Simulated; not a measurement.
# Cs2TiF6: valence-band photoemission, part 2 of 4

Wanted: projected DOS of Cs2TiF6, weighted into photoemission and X-ray emission spectra, at several levels of theory.

DFT, PBE, plane-wave PAW, default files, scalar-relativistic (the session's first sound run).

So far: Set-up; The base run.

### Step 2. The base run (continued)

Shapes are the site's partial DOS without matrix elements, which overweights lines from ligand s bands. Emission peaks, by row:

```
          line  energy (eV)  height (%)
    Ti L-alpha       -19.62       34.45
    Ti L-alpha       -4.317       8.758
    Ti L-alpha       -3.917       7.755
    Ti L-alpha       -2.467         100
    Ti L-alpha       -1.917       79.74
           F K       -4.317       8.035
           F K       -2.417       47.05
           F K       -1.967       50.08
           F K       -1.367       65.52
           F K       -0.517         100
           F K       -0.117       87.04
F K, E along x       -4.317       8.204
F K, E along x       -3.917       7.447
F K, E along x       -2.417       45.23
F K, E along x       -1.967       54.08
F K, E along x       -1.367       65.44
F K, E along x       -0.567       100.6
F K, E along x       -0.167       81.55
F K, E along y       -4.317       8.204
F K, E along y       -3.917       7.447
F K, E along y       -2.417       45.23
F K, E along y       -1.967       54.08
F K, E along y       -1.367       65.44
F K, E along y       -0.567       100.6
F K, E along y       -0.167       81.55
F K, E along z       -4.267       7.993
F K, E along z       -2.267        54.5
F K, E along z       -1.367       65.69
F K, E along z       -0.467       102.4
F K, E along z       -0.117       98.78
```

The broadened DOS, unweighted empty DOS has structure finer than the step of the table below, so its rows give means over 1 eV, whole bins alone (the curve runs from -0.942 to 14.0 eV). Peaks (eV: height): 5.3: 11.0, 7.9: 6.86, 9.9: 9.05.

Broadened DOS, unweighted empty DOS against E, zero at the valence-band maximum; means over each step:

```
E (eV)  broadened DOS, unweighted empty DOS (states/eV/cell)
     3                                                     0
     4                                               0.00351
     5                                                  5.29
     6                                                 0.711
     7                                                 0.357
     8                                                  3.79
     9                                                  2.32
    10                                                  8.08
    11                                                  4.59
    12                                                  4.97
    13                                                  3.51
```

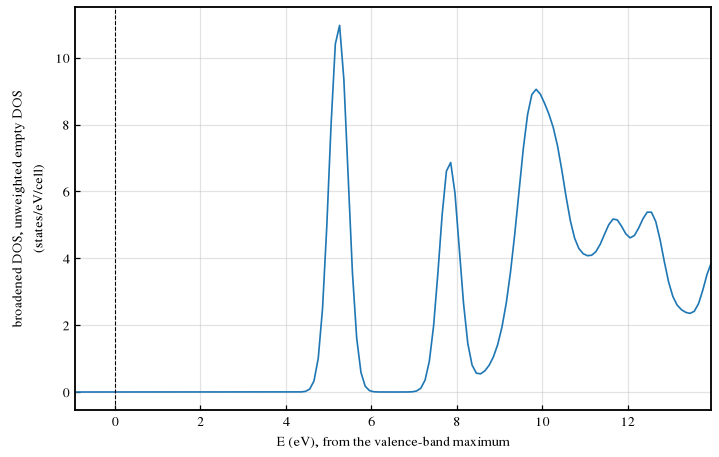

Broadened DOS, unweighted empty DOS, plotted against E.

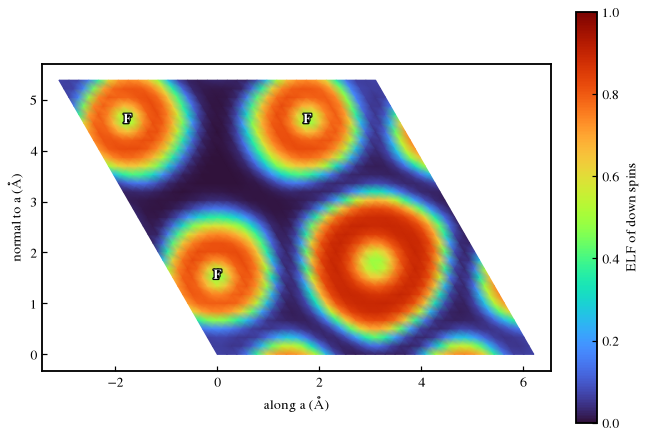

ELF of down spins in the ab plane at fractional z = 0.208, with atoms of F within 0.2 Å of it. It is the smooth field of the valence electrons, not physical close to the nuclei.

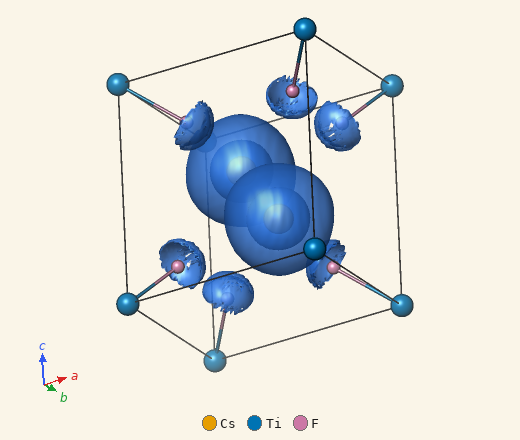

Surface of ELF of down spins = 0.82. Bonds to atoms that aren't drawn are left out.

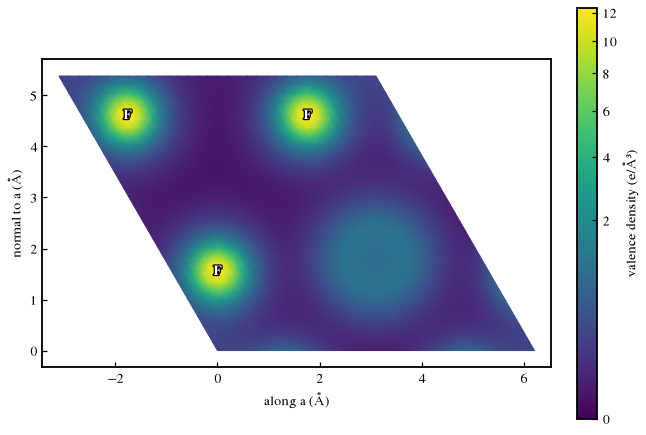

Valence density in the ab plane at fractional z = 0.208, with atoms of F within 0.2 Å of it. It is the smooth field of the valence electrons, not physical close to the nuclei. The colour scale is stretched toward low values.

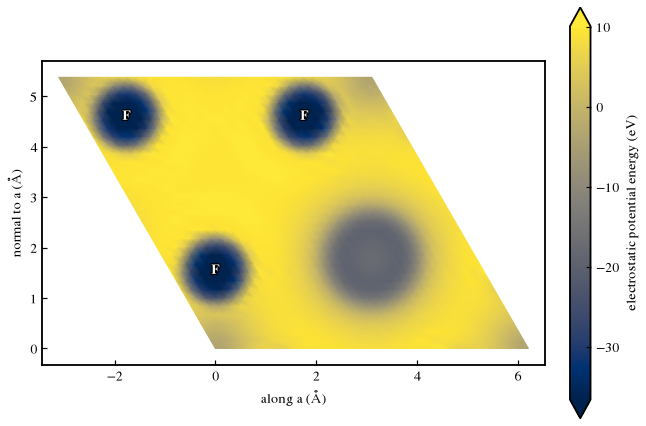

Electrostatic potential energy in the ab plane at fractional z = 0.208, with atoms of F within 0.2 Å of it. With pseudopotentials it is smooth inside the atoms' cores, unlike the true potential.

The spectra weight each projected shell by its atomic cross section (Dirac–Hartree–Slater) and angular factor, for unpolarised light with the analyser at 90° from the beam. Broadening, on top of any smearing of the DOS itself: a Gaussian of 0.2 eV and a Lorentzian of 0.1 eV plus 0 times the binding energy (full widths), Fermi edge at 300 K. Curves are cut 10 eV under the photon energy, above any shell that the free atom's threshold puts out of reach, or at the lower edge of the window: 11.2 eV at 21.2 eV, 21.5 eV at 40.8 eV, 21.5 eV at 60 eV, 21.5 eV at 1486.7 eV and 21.5 eV at 5414.7 eV. A star in tables and legends marks shells that hold the states left over by the projection (0.3 % of the filled ones), a stand-in for orbitals that the files don't project on. Dipole terms alone, which is rough above 3 keV; no background, satellites or final-state effects.

Share of each shell in the spectrum's area (%), by photon energy:

```
shell  21.2 eV  40.8 eV  60 eV  1486.7 eV  5414.7 eV
Cs 5s      0.0      0.3    0.7       13.5       26.2
Cs 5p     44.2      5.7    2.0       32.0       44.4
Ti 3d      3.4      5.7    5.2        0.4        0.0
 F 2s      0.0      5.0   10.0       44.6       27.2
 F 2p     52.3     83.3   82.0        9.0        1.4
```

Cross sections used, in Mb an electron:

```
shell  21.2 eV  40.8 eV  60 eV  1486.7 eV  5414.7 eV
Cs 5s        -    0.043  0.069     0.0013     1.1e-4
Cs 5p      4.1     0.33   0.10     0.0011     7.5e-5
Ti 3d      2.5      2.0    1.2     9.2e-5     4.4e-7
 F 2s        -     0.25   0.35     0.0014     4.0e-5
 F 2p      2.0      1.6    1.1     1.3e-4     1.0e-6
```

The starting moments died away, so the state found is non-magnetic.

### Step 3. With spin–orbit coupling

This step: DFT, PBE, plane-wave PAW, default files, with spin-orbit coupling.

Spin–orbit coupling splits and shifts levels of heavy atoms, so the bands are solved again with spinors.

input.yaml reads:

```yaml
crystal:
  lattice:
    - [6.213, 0.0, 0.0]
    - [-3.1065, 5.3806158337, 0.0]
    - [0.0, 0.0, 5.004]
  atoms:
    - { symbol: Cs, position: [0.3333333333, 0.6666666667, 0.6928] }
    - { symbol: Cs, position: [0.6666666667, 0.3333333333, 0.3072] }
    - { symbol: Ti, position: [0.0, 0.0, 0.0], spin: 0.6, spin_axis: [0, 0, 1] }
    - { symbol: F, position: [0.856, 0.712, 0.7917] }
    - { symbol: F, position: [0.288, 0.144, 0.7917] }
    - { symbol: F, position: [0.856, 0.144, 0.7917] }
    - { symbol: F, position: [0.712, 0.856, 0.2083] }
    - { symbol: F, position: [0.144, 0.288, 0.2083] }
    - { symbol: F, position: [0.144, 0.856, 0.2083] }
magnetization:
  noncollinear: true
  spin_orbit: true
kpoints:
  mp_grid: { grid: [3, 3, 6] }
  band_path:
    path:
      - [[0.0, 0.0, 0.0], [0.5, 0.0, 0.0], [0.333333, 0.333333, 0.0], [0.0, 0.0, 0.0], [0.0, 0.0, 0.5], [0.5, 0.0, 0.5], [0.333333, 0.333333, 0.5], [0.0, 0.0, 0.5]]
      - [[0.5, 0.0, 0.5], [0.5, 0.0, 0.0]]
      - [[0.333333, 0.333333, 0.5], [0.333333, 0.333333, 0.0]]
    npoints: 10
scf:
  occupations: { method: fermi_dirac, width: 0.02 }
  n_extra_bands: 44
hamiltonian:
  xc: pbe
  pseudopotentials: { kind: paw_fr }
output:
  forces: true
  stress: true
  dos:
    projected: true
    de: 0.05
    e_range: [-30, 12]
    nscf_kmesh: { grid: [12, 12, 8] }
    method: { smearing: { sigma: 0.08, scheme: gaussian } }
  fatbands: true
```

Started as:

```console
$ dft run input.yaml --threads 4 --pin off --max-ram 8192MiB --backend cpu --events-out ev --progress --plain --runs-dir out
```

Numbers of over 12 decimals in the logs are rounded to 6 here.

The program printed:

```text
Warning: output.stress: scf.convergence.dr2_threshold = 1e-7 eV (the SCF's general default) is looser than the 9e-10 eV advised for a printed stress (1e-10 eV for each atom of the cell: 9). What an SCF threshold leaves in a stress goes as its square root, and in the free energy as the threshold itself, and one threshold admits the most on a small cell: [figures from the program's tests cut] Set scf.convergence.dr2_threshold to 9e-10 eV or tighter. The threshold is an SCF's pass mark: one that does not reach it within its budget of iterations ends unconverged, or closes short of it on a stop that the run arms, and scf.convergence.dr2_threshold's page says what that costs each kind of run
[...]
Crystal: 9 atoms, lattice volume = 167.283 Å³
Basis set: ecut = 420 eV, 3287 PW (Γ), exchange–correlation on 90×90×72 points (8 copies of the dense FFT grid, shifted against one another)
Bands: 116, of which v1, the nominal top of the filled ones, is band 72 counted from 1 (71 counted from 0)
Symmetry: 6 space group operations + 6 with time reversal
[...]
k-points: 14 of 54 (time reversal used)
Projection manifold: j_resolved (fully-relativistic pseudo-atomic orbitals)
[...]
Starting moments: Σ|m| = 0.6 μB on 1 of 9 sites
[...]
SCF iter   1: F=—  HF=-18718.107116 eV  |F-HF|=—  |Δ(HF+E_count)|=         —  Δρ=1.18e-1  dr2=2.18e1  dr2_m=1.70e-1  ethr=3.10e-3  |M|=3.81e-5 ∫|m|=2.52e-1 μB  |m|>n=0.0e0 m-floor=0.0e0 τ_xc=2.0e-16 mc-row=0.0e0  β_m=0.30  ⟨swp⟩=7.2  Hψ=8323  notcnv=0  defer=257
[...]
spin=Noncollinear: Resta preconditioning applied to the charge; magnetization (m_x, m_y, m_z) channels mix plain (no charge-response kernel on spin).
SCF iter   2: F=—  HF=-18713.944613 eV  |F-HF|=—  |Δ(HF+E_count)|=    4.16e0  Δρ=2.92e-2  dr2=3.42e0  dr2_m=1.24e-1  ethr=3.10e-3  |M|=2.05e-5 ∫|m|=1.03e-1 μB  |m|>n=0.0e0 m-floor=0.0e0 τ_xc=3.2e-6 mc-row=0.0e0  β_m=0.30  ⟨swp⟩=3.0  Hψ=3056  notcnv=0  defer=530
[...]
SCF iter   7: F=—  HF=-18712.754571 eV  |F-HF|=—  |Δ(HF+E_count)|=   6.07e-3  Δρ=3.75e-3  dr2=3.14e-3  dr2_m=5.38e-3  ethr=1.30e-5  |M|=2.84e-7 ∫|m|=3.23e-2 μB  |m|>n=0.0e0 m-floor=0.0e0 τ_xc=5.0e-7 mc-row=0.0e0  β_m=0.30  ⟨swp⟩=2.0  Hψ=2184  notcnv=0  defer=532
[...]
spin-set hold released at iteration 7 (site moments contracting): the magnetisation degrees of freedom join the quasi-Newton model from the next iteration; the mixer history was flushed
SCF iter   8: F=—  HF=-18712.754888 eV  |F-HF|=—  |Δ(HF+E_count)|=   3.17e-4  Δρ=2.78e-3  dr2=2.03e-4  dr2_m=2.97e-3  ethr=4.36e-6  |M|=4.43e-6 ∫|m|=2.48e-2 μB  |m|>n=0.0e0 m-floor=0.0e0 τ_xc=3.2e-7 mc-row=0.0e0  β_m=0.53  ⟨swp⟩=2.1  Hψ=1690  notcnv=0  defer=532
[...]
SCF iter  15: F=-18712.756249 eV  HF=-18712.756249 eV  |F-HF|=0.00e0  |Δ(HF+E_count)|=  1.13e-10  Δρ=3.65e-8  dr2=1.96e-12  dr2_m=4.44e-13  ethr=1.00e-12  |M|=6.75e-10 ∫|m|=7.30e-7 μB  |m|>n=0.0e0 m-floor=0.0e0 τ_xc=7.3e-16 mc-row=0.0e0  ⟨swp⟩=2.0  Hψ=2600  notcnv=0
[...]
SCF 1 converged in 15 iterations: F = -18712.756249 eV  dr2 = 1.96e-12
[...]
NSCF: frozen V_eff on 93 k-points
[...]
SCF converged after 15 iterations
Magnetization: |M| = 0.0000 μB,  M = (-0.0000, -0.0000, +0.0000) μB
Absolute magnetization: 0.0000 μB (∫|m|, with the PAW one-centre terms)
  site 0: m = (+0.0000, +0.0000, -0.0000) μB, |m| = 0.0000 μB  (R = 1.30 Å)
  site 1: m = (-0.0000, -0.0000, -0.0000) μB, |m| = 0.0000 μB  (R = 1.30 Å)
  site 2: m = (+0.0000, +0.0000, +0.0000) μB, |m| = 0.0000 μB  (R = 0.77 Å)
  site 3: m = (-0.0000, -0.0000, +0.0000) μB, |m| = 0.0000 μB  (R = 0.77 Å)
  site 4: m = (+0.0000, +0.0000, +0.0000) μB, |m| = 0.0000 μB  (R = 0.77 Å)
  site 5: m = (-0.0000, +0.0000, +0.0000) μB, |m| = 0.0000 μB  (R = 0.77 Å)
  site 6: m = (+0.0000, +0.0000, +0.0000) μB, |m| = 0.0000 μB  (R = 0.77 Å)
  site 7: m = (+0.0000, -0.0000, +0.0000) μB, |m| = 0.0000 μB  (R = 0.77 Å)
  site 8: m = (-0.0000, +0.0000, +0.0000) μB, |m| = 0.0000 μB  (R = 0.77 Å)
Free energy (F): -18712.756249 eV
[...]
Internal energy: -18712.756249 eV  (E = F + TS)
E sigma→0 (E₀):  -18712.756249 eV
Fermi energy:    4.355356 eV
[...]
--- Forces (eV/Å), atoms counted from 1 ---
  atom   1  Cs     0.00000000     0.00000000     0.04314423
  atom   2  Cs     0.00000000    -0.00000000    -0.04314423
  atom   3  Ti    -0.00000000     0.00000000     0.00000000
  atom   4  F     -0.00000000    -0.44442363    -0.34541555
  atom   5  F      0.38488215     0.22221181    -0.34541555
  atom   6  F     -0.38488215     0.22221181    -0.34541555
  atom   7  F     -0.38488215    -0.22221181     0.34541555
  atom   8  F      0.00000000     0.44442363     0.34541555
  atom   9  F      0.38488215    -0.22221181     0.34541555
  max |Σ_I F_I| component: 8.33e-17 eV/Å
--- Stress (GPa, compression-positive) ---
        3.227994       0.000000       0.000000
        0.000000       3.227994       0.000000
        0.000000       0.000000       3.416124
  P = ⅓ Tr σ = 3.2907 GPa (32.907 kbar)
--- Band table (eV; the first three rows and the last of 14) ---
  k-point 0: bands = [... 68 lower, 1.7550, 1.7550, 1.7934, 1.7934, 6.9423, 6.9423, 7.0017, 7.0017, ... 40 higher]
  k-point 1: bands = [... 68 lower, 1.7543, 1.7543, 1.7879, 1.7879, 6.9551, 6.9551, 6.9965, 6.9965, ... 40 higher]
  k-point 2: bands = [... 68 lower, 1.7398, 1.7398, 1.7643, 1.7643, 6.9771, 6.9771, 6.9863, 6.9863, ... 40 higher]
  k-point 13: bands = [... 68 lower, 1.6747, 1.6747, 1.6880, 1.6880, 6.9801, 6.9801, 6.9982, 6.9982, ... 40 higher]
```

Run time: 4.1 min. Hardware: 4 threads of Intel Xeon at 2.60GHz (Ice Lake), shared host; peak memory 3 GiB.

Numbers from this step:

* free energy: -18712.7562 eV
* symmetry operations: 6
* pressure: 3.291 GPa
* gap on the k-mesh: 5.149 eV
* gap on the path: 5.149 eV
* least direct gap on the path: 5.149 eV

The electronic bands at the labelled points (eV, zero at the valence-band maximum; v1 is the highest filled band, c1 the lowest empty one):

```
    point     v4     v3     v2     v1    c1    c2    c3    c4
        Γ  -0.04  -0.04   0.00   0.00  5.15  5.15  5.21  5.21
        M  -0.12  -0.12  -0.08  -0.08  5.15  5.15  5.23  5.23
        K  -0.11  -0.11  -0.11  -0.11  5.18  5.18  5.23  5.23
        Γ  -0.04  -0.04   0.00   0.00  5.15  5.15  5.21  5.21
        A  -0.07  -0.07  -0.05  -0.05  5.19  5.19  5.19  5.19
        L  -0.15  -0.15  -0.06  -0.06  5.15  5.15  5.23  5.23
        H  -0.12  -0.12  -0.10  -0.10  5.19  5.19  5.21  5.21
        A  -0.07  -0.07  -0.05  -0.05  5.19  5.19  5.19  5.19
jump to L  -0.15  -0.15  -0.06  -0.06  5.15  5.15  5.23  5.23
        M  -0.12  -0.12  -0.08  -0.08  5.15  5.15  5.23  5.23
jump to H  -0.12  -0.12  -0.10  -0.10  5.19  5.19  5.21  5.21
        K  -0.11  -0.11  -0.11  -0.11  5.18  5.18  5.23  5.23
```

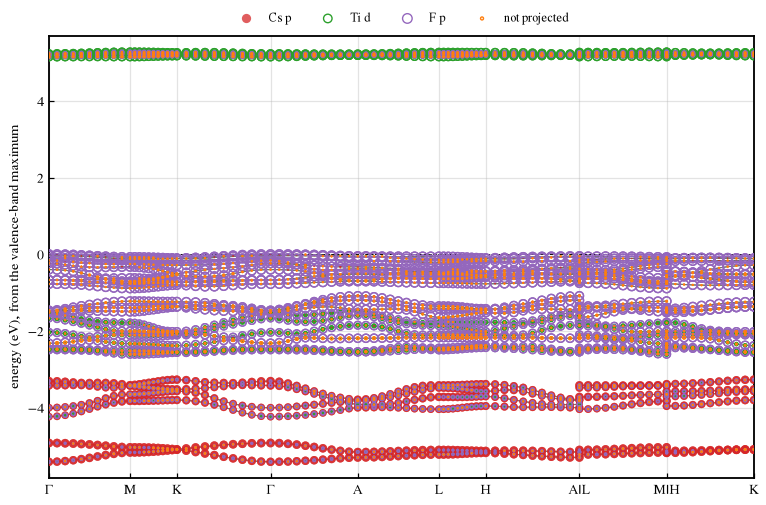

Electronic bands along the path; dots are coloured as in the legend, and their area grows with the weight.

Side by side:

```
                         quantity  this run  base run  difference
             gap on the path (eV)    5.1489    5.1746     -0.0257
least direct gap on the path (eV)    5.1489    5.1746     -0.0257
           gap on the k-mesh (eV)    5.1489    5.1746     -0.0257
```

At this level the gap is 5.15 eV on the path. No moment survives the cycle: this start ends non-magnetic.

(Part 2 of 4 ends here.)

[Logs are printed without paths, hosts, clocks, repeated set-up lines and the standing remarks that a program may print on its own settings, such as how far it seeks lower states.]

[Hosts, paths, dates, database ids (printed as entryN), source tags and the programs' standing remarks are cut or masked in the printed files.]

[Maps of the electrostatic potential energy from the program leave out the sawtooth potential of an applied field or a dipole correction, so their vacuum need not be flat; work functions include it.]

[Peak lists hold at most the 14 tallest peaks of each spectrum; further lines can be left out.]
